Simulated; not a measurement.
# Fe_Al in AlN (F-43m), charge −1, part 2 of 2

One charge state (−1) of a substitutional impurity in AlN (F-43m), run in a cell of 54 host atoms with 1 Al taken out and 1 Fe put in.

Plane-wave PAW DFT, r2SCAN; relaxation and single points of a defect supercell at fixed charge in a uniform background.

So far: Set-up; Relaxing the atoms, r2SCAN.

### Step 2. Relaxing the atoms, r2SCAN (continued)

Level of this step: plane-wave PAW DFT, r2SCAN; relaxation of all atoms of a defect supercell at fixed charge in a uniform background; PAW set soft_1.

The steps of the relaxation:

```
step  energy less that of the first step (eV)  largest force component (eV/Å)
   1                                   0.0000                          2.1624
   2                                  -1.2398                          1.1745
   3                                  -1.6286                          1.3454
   4                                  -1.7927                          0.3612
   5                                  -1.8068                          0.1375
   6                                  -1.8095                          0.1007
   7                                  -1.8118                          0.0339
   8                                  -1.8120                          0.0090
```

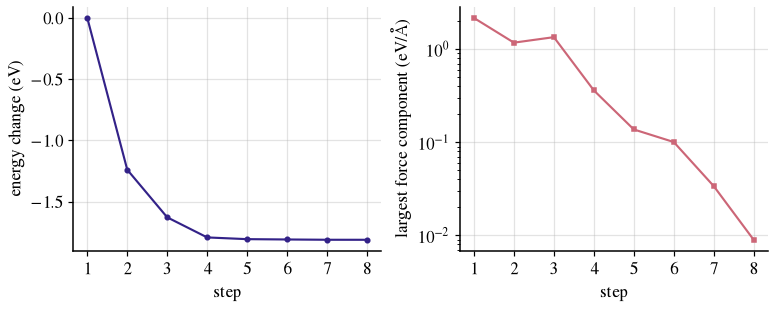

Energy and largest force along the relaxation.

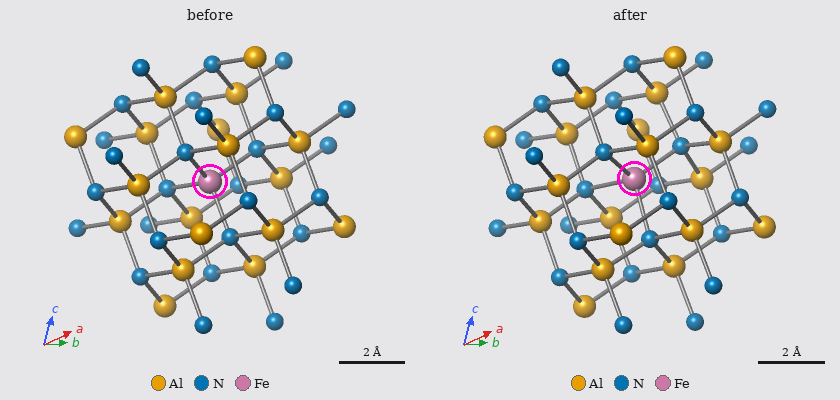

Before and after: the atoms that start within 5 Å of the centre. Fe35, which moves most, is ringed if it is among them.

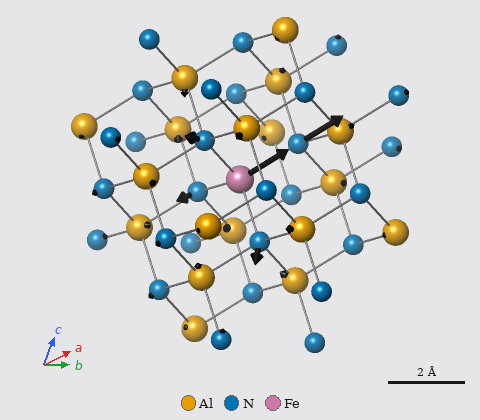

Displacements in the relaxation from the typed sites near the centre, exaggerated, the mean shift taken out; the longest in the cell stands for 0.17 Å.

The atoms that moved most (Å, from the sites as typed, ahead of the random displacement, the mean shift of all atoms taken out):

| atom | dx | dy | dz | length |
| --- | --- | --- | --- | --- |
| Fe35 | 0.097 | 0.097 | 0.097 | 0.168 |
| N36 | 0.094 | 0.094 | 0.094 | 0.162 |
| N34 | -0.044 | -0.044 | 0.010 | 0.063 |
| N30 | -0.044 | 0.010 | -0.044 | 0.063 |
| N18 | 0.010 | -0.044 | -0.044 | 0.063 |
| Al5 | -0.025 | 0.009 | -0.011 | 0.029 |
| Al47 | 0.009 | -0.025 | -0.011 | 0.029 |
| Al13 | -0.025 | -0.011 | 0.009 | 0.029 |

The largest force component ends at 0.0090 eV/Å, within the tolerance of 0.02 eV/Å. The energy fell by 1.81 eV, counted from the randomly displaced start.

Neighbours of Fe35 at the end:

| atom | distance (Å) |
| --- | --- |
| N36 | 1.886 |
| N30 | 2.013 |
| N18 | 2.013 |
| N34 | 2.014 |
| Al31 | 2.973 |
| Al23 | 2.973 |
| Al53 | 2.973 |
| Al25 | 3.071 |
| Al13 | 3.071 |
| Al47 | 3.071 |
| Al5 | 3.071 |
| Al51 | 3.072 |
| Al21 | 3.072 |

### Step 3. Levels and charges at this geometry

The relaxed structure is kept and the sampling changed to a 2×2×2 shifted mesh. This run also reports how far each state near the gap is spread.

The sampling is now a 2×2×2 shifted mesh.

File qm1.point/input.yaml:

```yaml
crystal:
  checkpoint: "../qm1.relax.run"
  host: checkpoint
total_charge: -1
basis:
  ecutwfc: 500
  xc_grid: 2
hamiltonian:
  xc: r2scan
  pseudopotentials: { kind: paw, paw: { folder: soft_1 } }
kpoints:
  mp_grid: { grid: [2, 2, 2], shift: [0.5, 0.5, 0.5] }
scf:
  occupations: { method: fermi_dirac, width: 0.01 }
  max_iter: 100
output:
  forces: true
  eigenvalues: true
  charged_corrections:
    epsilon: 4.64
    static_epsilon: 8.51
    defect_position: [0.333333, 0.666667, 0.666667]
  eigenstates: { localisation: true }
  populations: true
  band_densities: [{ bands: [v1, v1] }, { bands: [c1, c1] }]
  write_density: true
  write_potential: true
  volumetric_format: npy
  elf: true
checkpoint:
  read: "../qm1.relax.run"
  write: "../qm1.point.run"
  compress: false
  write_wavefunctions: false
  write_every: 100000
```

Launch:

```sh
$ dft run input.yaml --threads 4 --pin off --max-ram 7536MiB --backend cpu --events-out ev --progress --plain --runs-dir out
```

Numbers of over 12 decimals in the logs are rounded to 6 here.

Output:

```text
[...]
crystal.checkpoint: the structure is that of <dir>, a `relax` run, at its step 8: its result, under r2scan at a charge of -1 e; 54 atoms read, 0 with a starting moment; crystal.structure_sha256 for this input is
[...]
Crystal: 54 atoms, lattice volume = 563.102 Å³
Basis set: ecut = 500 eV, 14331 PW (Γ), exchange–correlation on 144×144×144 points (8 copies of the dense FFT grid, shifted against one another)
Bands: 169, of which v1, the nominal top of the filled ones, is band 115 counted from 1 (114 counted from 0)
Symmetry: 1 space group operations
[...]
k-points: 4 of 8 (time reversal used)
[...]
Stability of the state it starts from, as read at its close in the unpolarized treatment: not read negative (Ritz values of 1 − χ₀K, real part plus size of imaginary part, from 0.44 to 1.1, by its mixing steps under no symmetry)
[...]
SCF iter   1: F=—  HF=-28997.489502 eV  |F-HF|=—  |Δ(HF+E_count)|=         —  Δρ=4.20e-3  dr2=9.44e-2  dr2_τ=5.54e-3  ethr=3.09e-5  ⟨swp⟩=9.5  Hψ=4477  notcnv=0
eigensolver tolerance schedule calibrated: the retry pair's looser diagonalisation under-reported the residual by θ = 0.25 (0.12/decade); [...]
[...]
SCF iter   2: F=—  HF=-28997.483261 eV  |F-HF|=—  |Δ(HF+E_count)|=   6.24e-3  Δρ=4.36e-3  dr2=9.85e-2  dr2_τ=2.63e-3  ethr=2.69e-5  ⟨swp⟩=3.2  Hψ=1569  notcnv=0
[...]
SCF iter   9: F=-28997.473859 eV  HF=-28997.473859 eV  |F-HF|=6.58e-9  |Δ(HF+E_count)|=   1.71e-8  Δρ=1.57e-6  dr2=1.20e-8  dr2_τ=5.96e-10  ethr=2.85e-11  ⟨swp⟩=15.8  Hψ=5230  notcnv=0
SCF 1 converged in 9 iterations: F = -28997.473859 eV  dr2 = 1.20e-8
[...]
SCF converged after 9 iterations
Free energy (F): -28997.473859 eV
[...]
Internal energy: -28997.473859 eV  (E = F + TS)
E sigma→0 (E₀):  -28997.473859 eV
Entropy (-TS):   -0.000000 eV (-0.000 meV/atom)
Fermi energy:    10.144131 eV
[...]
--- Forces (eV/Å), atoms counted from 1 ---
  atom   1  Al     0.04755516     0.03902431     0.03813716
  atom   2  N     -0.04279655    -0.04121930    -0.04228169
  [... 2 atoms left out ...]
  atom   5  Al     0.06578734    -0.00161067    -0.02944326
  [... 7 atoms left out ...]
  atom  13  Al     0.06598229    -0.02996042    -0.00007918
  [... 4 atoms left out ...]
  atom  18  N     -0.00171239     0.03509879     0.03618116
  [... 2 atoms left out ...]
  atom  21  Al    -0.02967038     0.00137854     0.06466712
  [... 3 atoms left out ...]
  atom  25  Al    -0.03025306     0.06455199    -0.00036187
  [... 4 atoms left out ...]
  atom  30  N      0.03594492    -0.00189830     0.03603271
  [... 3 atoms left out ...]
  atom  34  N      0.03765332     0.03779472    -0.00521624
  atom  35  Fe    -0.08936814    -0.09026652    -0.08061159
  atom  36  N     -0.08026767    -0.07976761    -0.08232328
  [... 10 atoms left out ...]
  atom  47  Al    -0.00073735     0.06532166    -0.02866845
  [... 7 atoms left out ...]
  max |Σ_I F_I| component: 4.40e-2 eV/Å
--- Charged-cell corrections in eV (Makov–Payne, q = -1.000 e, ε = 4.640 of the electrons, 8.510 with the ions) ---
[...]
E_corr1          = +0.542727  (monopole, q²α_M/2εL)
  F Makov-Payne    = n/a  (the rows are of the electrons' constant alone; dft place-levels tells what screens the charge)
[...]
--- Band table (eV) ---
[...]
[... further k-points left out ...]
--- Löwdin populations: 54 sites ---
  site symbol       q [e]
     0     Al      1.9001
     1      N      6.0531
  [... 2 atoms left out ...]
     4     Al      1.9215
  [... 7 atoms left out ...]
    12     Al      1.9215
  [... 4 atoms left out ...]
    17      N      6.0152
  [... 2 atoms left out ...]
    20     Al      1.9215
  [... 3 atoms left out ...]
    24     Al      1.9215
  [... 4 atoms left out ...]
    29      N      6.0152
  [... 3 atoms left out ...]
    33      N      6.0152
    34     Fe     15.0323
    35      N      6.0732
  [... 10 atoms left out ...]
    46     Al      1.9215
  [... 7 atoms left out ...]
  spilling = 0.008065 (of n_electrons = 230.000000)
--- Band densities, each state counted as filled ---
  window                                       electrons  max residual (eV)  cut levels
  bands: [v1, v1]                               2.000000             1.3e-9           0
  bands: [c1, c1]                               2.000000             1.9e-4           1
```

Elapsed: 44 s, on 4 threads of Arm Neoverse V2, shared host; peak memory 2.6 GiB.

Under r2SCAN at a 2×2×2 shifted mesh the largest force component on this structure is 0.09 eV/Å.

States next to the filling edge at the first k-point, on the run's own zero (eigenstates.tsv). The participation number counts the atoms that a state is spread over, of 54; bands count from 0.

| spin | band | energy (eV) | occupation | participation | largest share on | share |
| --- | --- | --- | --- | --- | --- | --- |
| both | 109 | 6.544 | 2.00 | 28.2 | N34 | 0.09 |
| both | 110 | 6.715 | 2.00 | 30.8 | N24 | 0.05 |
| both | 111 | 6.715 | 2.00 | 30.7 | N32 | 0.05 |
| both | 112 | 9.111 | 2.00 | 1.5 | Fe35 | 0.80 |
| both | 113 | 9.112 | 2.00 | 1.5 | Fe35 | 0.80 |
| both | 114 | 9.955 | 2.00 | 2.4 | Fe35 | 0.63 |
| both | 115 | 10.539 | 0.00 | 2.5 | Fe35 | 0.63 |
| both | 116 | 10.540 | 0.00 | 2.5 | Fe35 | 0.63 |
| both | 117 | 12.022 | 0.00 | 48.4 | Al37 | 0.04 |
| both | 118 | 12.100 | 0.00 | 47.4 | Fe35 | 0.03 |
| both | 119 | 12.100 | 0.00 | 47.4 | Fe35 | 0.03 |

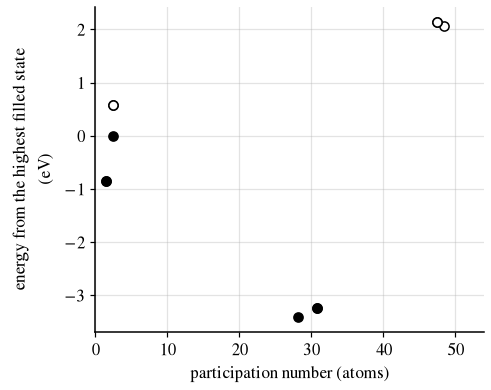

States next to the filling edge at the first k-point: energy against spread. Filled marks are occupied, open marks empty.

Under r2SCAN at the first k-point of a 2×2×2 shifted mesh, the highest filled state is spread over 2 of 54 atoms, and the lowest empty one, 0.58 eV above it, is spread over 2 of 54 atoms.

Valence electrons by atom (Löwdin), nearest atoms first, with the excess over far atoms of the same element, which can also hold differences between inequivalent host sites (the log counts sites from 0):

```
atom  distance from the centre (Å)  electrons  excess
Fe35                          0.16     15.032       -
 N18                          1.95      6.015  -0.041
 N30                          1.95      6.015  -0.041
 N34                          1.96      6.015  -0.041
 N36                          2.04      6.073   0.017
Al13                          3.06      1.922   0.021
 Al5                          3.06      1.922   0.021
Al25                          3.06      1.922   0.021
```

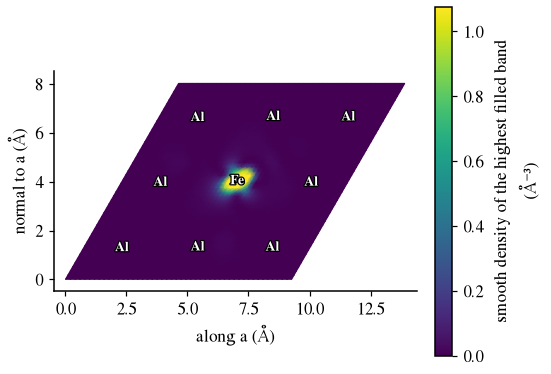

Smooth density of the highest filled band in the ac plane at fractional y = 0.667, through the centre, with atoms of Al and Fe within 0.45 Å of it.

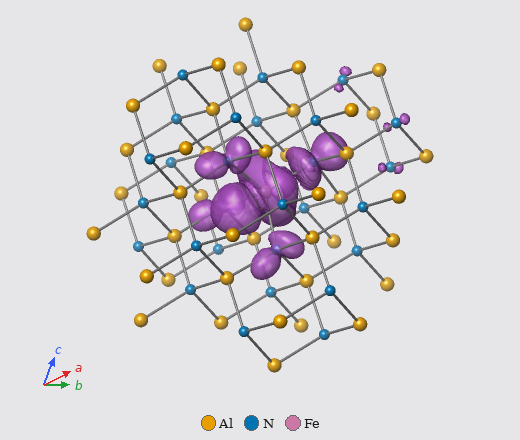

Surface of smooth density of the highest filled band = 0.021 Å⁻³, which holds about 70 % of the integral of its size. Atoms within 5.5 Å of the centre are drawn.

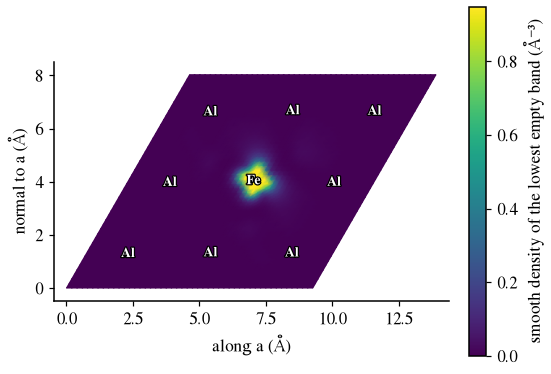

Smooth density of the lowest empty band in the ac plane at fractional y = 0.667, through the centre, with atoms of Al and Fe within 0.45 Å of it.

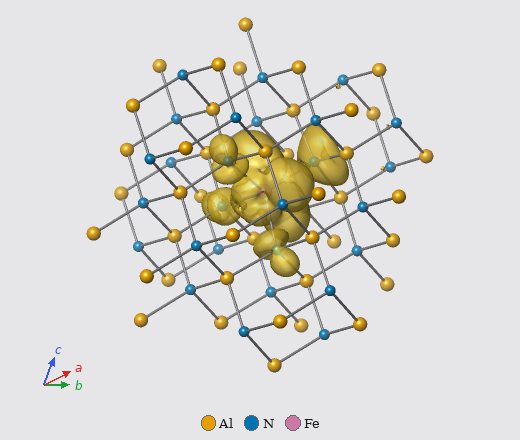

Surface of smooth density of the lowest empty band = 0.014 Å⁻³, which holds about 70 % of the integral of its size. Atoms within 5.5 Å of the centre are drawn.

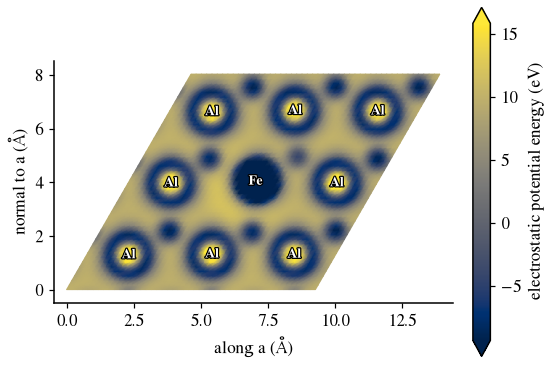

Electrostatic potential energy in the ac plane at fractional y = 0.667, through the centre, with atoms of Al and Fe within 0.45 Å of it. With pseudopotentials it is smooth inside the atoms' cores, unlike the true potential.

From the caveats of place-levels on the r2SCAN run of this state at a 2×2×2 shifted mesh, each cut to its opening words:

- charge −1: its alignment with the host at atomic sites is doubtful: the mean over the far sites moves by +0.1396 eV from their farther parts to their nearer, more than [...]

### Step 4. Results

| Item | Value |
| --- | --- |
| charge | −1 |
| total moment | none, the run has no spin polarisation |
| energy over the lowest state of this charge, uncorrected | 2.39 eV |
| energy gained in the first finished relaxation of this state as set up | 1.81 eV, from the randomly displaced start |
| largest displacement from the ideal sites | 0.17 Å |
| neighbours of Fe35 | N 1.89, N 2.01, N 2.01, N 2.01, Al 2.97, Al 2.97, Al 2.97 Å |
| correction by place-levels, image charge and alignment (r2SCAN) | 0.12 eV |
| move of Fe35 off its site | 0.17 Å |
| highest filled state at the first k-point | spread over 2 of 54 atoms |
| lowest empty state at the first k-point | 0.58 eV above it, spread over 2 of 54 atoms |

**Reading.** At charge −1 the cell relaxes by 1.81 eV from its start (a figure that depends in part on that start) in its first finished relaxation; after the last one (r2SCAN) atoms stand up to 0.17 Å from the ideal sites; at the first k-point the highest filled state is spread over 2 of 54 atoms and the lowest empty one lies 0.58 eV above it. place-levels (r2SCAN) holds charge −1 at 4 μB (lowest), 2 μB (1.04 eV over the lowest) and 0 μB (2.40 eV over the lowest), and puts (0/−1) at 3.32 eV above the valence top, with a gap of 3.92 eV. Another run of this charge, with another spin or start, lies 2.39 eV lower under r2SCAN at a 2×2×2 shifted mesh, so this is not the ground state. The energy fell by 1.812 eV from the randomly displaced start; against the sites as typed, Fe35 ends farthest off, by 0.17 Å, once the mean shift is taken out. Keep in mind: r2SCAN makes the gap too small and tends to spread out bound carriers.

[Logs are printed without paths, hosts, clocks, repeated set-up lines and the standing remarks that a program may print on its own settings, such as how far it seeks lower states.]

[Hosts, paths, dates, database ids (printed as entryN), source tags and the programs' standing remarks are cut or masked in the printed files.]

[A defect's name tells the site on which it was built; relaxed atoms can leave that site.]

[For some hosts the program warned that the k-mesh of the response run may be too coarse for force constants and the static dielectric constant; such warnings are not shown here.]
